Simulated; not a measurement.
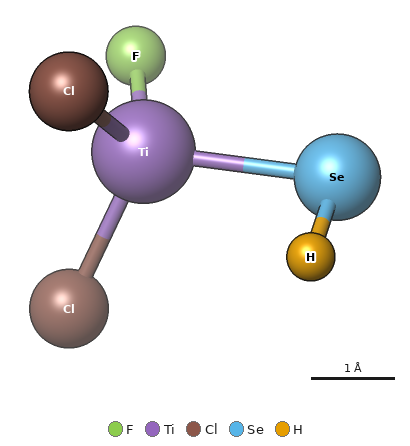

Figure 1. The input geometry (ball-and-stick view, seen at an oblique angle). Sticks mark near contacts. Bond lengths as drawn: Cl–Ti 2.18 Å, F–Ti 1.73 Å, H–Se 1.47 Å and Se–Ti 2.39 Å.

# Single-point calculation of TiHSeCl$_{2}$F

- system: TiHSeCl$_{2}$F
- method: RKS wB97X-V/def2-TZVP

The geometry comes from this level: PBE0-D4/def2-TZVP. Figures and captions count atoms from 1; the log counts them from 0 in places.

## Input
```yaml
crystal:
  periodic: [false, false, false]
  atoms:
    - {symbol: F, position_ang: [0.735652, -0.784166, 1.900947]}
    - {symbol: Ti, position_ang: [0.111212, -0.469873, 0.317400]}
    - {symbol: Cl, position_ang: [1.344004, -1.354464, -1.242196]}
    - {symbol: Cl, position_ang: [-1.942278, -1.153647, 0.093268]}
    - {symbol: Se, position_ang: [0.176962, 1.915992, 0.120545]}
    - {symbol: H, position_ang: [-0.383452, 1.782059, -1.236065]}
basis:
  gaussian: {orbitals: def2-TZVP}
hamiltonian: {xc: {name: wB97X-V}}
output: {forces: true}
```

Hardware: 4 threads of Arm Neoverse V2, 23 GiB of memory available, shared host.

Run as:
```bash
dft run in.yaml --threads 4 --pin off --events-out ev --progress --plain --max-ram 10444MiB
```

## Output
```
Functional definition: wB97X-V
  name "wB97X-V"
  cite "Mardirossian & Head-Gordon, Phys. Chem. Chem. Phys. 16, 9904 (2014) doi:10.1039/C3CP54374A"
  cite "Becke, J. Chem. Phys. 107, 8554 (1997) doi:10.1063/1.475007"
  cite "Vydrov & Van Voorhis, J. Chem. Phys. 133, 244103 (2010) doi:10.1063/1.3521275"
  parameter omega = 0.3/bohr
  parameter cx = 0.167
  parameter cx1 = 0.603
  parameter cx2 = 1.194
  parameter css0 = 0.556
  parameter css1 = -0.257
  parameter cos0 = 1.219
  parameter cos1 = -1.850
  parameter b = 6.0
  parameter c = 0.01
  exchange = spin_sum(e_x_unif_sr(omega)*poly(b97_u_x, 1 - cx, cx1, cx2)) + cx*exact_x_sr(omega) + exact_x_lr(omega)
  correlation = spin_sum(e_c_pw_same_spin*poly(b97_u_same, css0, css1))
      + integral(e_c_pw_opposite_spin*poly(b97_u_opposite, cos0, cos1)) + vv10(b, c)
1598 factors; their error is unknown
275 factors; integrals over basis functions are off by at most 8.8e-6 eV
mean field evaluation 1: about -116232.1776 eV, gradient 5.0e1 eV
mean field evaluation 2: about -116183.9754 eV, gradient 2.1e2 eV
mean field evaluation 4: about -116237.3502 eV, gradient 7.4e0 eV
mean field evaluation 8: about -116237.4656 eV, gradient 1.9e-1 eV
mean field evaluation 16: about -116237.8690 eV, gradient 1.7e-3 eV
mean field -116237.86903360 eV, -4271.6628981274 hartree, gradient 8.7e-5 eV, S^2 0.000000; 0 other end points of the search recorded, 0 dependent functions left out
the calculation of the forces begins
reference -116237.86903136 eV, -4271.6628980450 hartree; 50, 50 occupied and 154, 154 virtual orbitals, 1598 factors
Total energy: -116237.86903136 eV, -4271.6628980450 hartree
Atom 0 at     0.735652    -0.784166     1.900947 Å, force    -0.019285    -0.004340    -0.046715 eV/Å
Atom 1 at     0.111212    -0.469873     0.317400 Å, force    -0.000005     0.115001    -0.017562 eV/Å
Atom 2 at     1.344004    -1.354464    -1.242196 Å, force    -0.009362     0.000557     0.035910 eV/Å
Atom 3 at    -1.942278    -1.153647     0.093268 Å, force     0.031658    -0.001964     0.019307 eV/Å
Atom 4 at     0.176962     1.915992     0.120545 Å, force    -0.037343    -0.134068    -0.071366 eV/Å
Atom 5 at    -0.383452     1.782059    -1.236065 Å, force     0.034337     0.024814     0.080425 eV/Å
Dipole moment:    -0.038927     0.164285    -0.120194 e Å
```

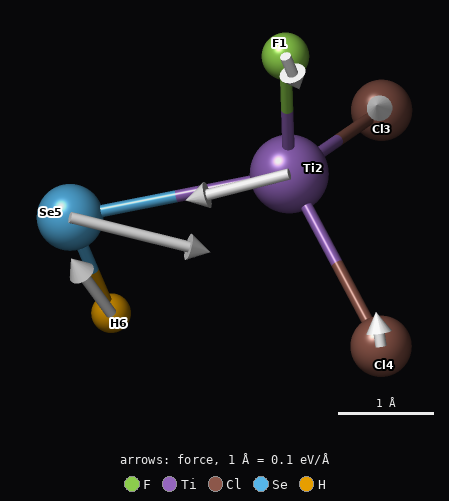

Figure 2. Forces on the atoms as white arrows (ball-and-stick view, seen at a tilt; atoms are numbered from 1 in the order of the input). The largest act on Se5 (0.16 eV/Å); Ti2 (0.12 eV/Å); H6 (0.09 eV/Å); F1 (0.05 eV/Å). The geometry is not a stationary point of this energy.

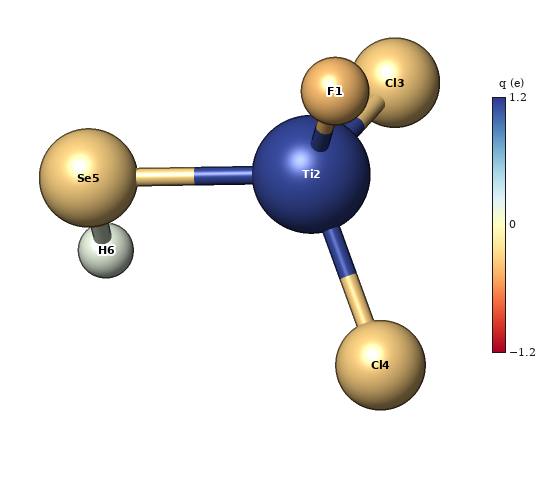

Figure 3. Mulliken charges, as the colour of each atom (ball-and-stick view, seen at a tilt; atoms are numbered from 1 in the order of the input; Mulliken charges depend strongly on the basis). By element: F −0.39, Ti +1.12, Cl −0.30, Se −0.29 and H +0.15 e.

## Summary

```json
{"quantity": "outcome", "value": "converged"}
{"quantity": "total energy", "value": "−116237.8690 eV"}
{"quantity": "SCF solution under orbital rotations", "value": "stable"}
{"quantity": "largest force (length of the vector)", "value": "0.156 eV/Å"}
{"quantity": "dipole moment", "value": "1.00 D"}
{"quantity": "wall time", "value": "11 s (CPU time 40 s)"}
{"quantity": "peak memory", "value": "0.97 GiB"}
```
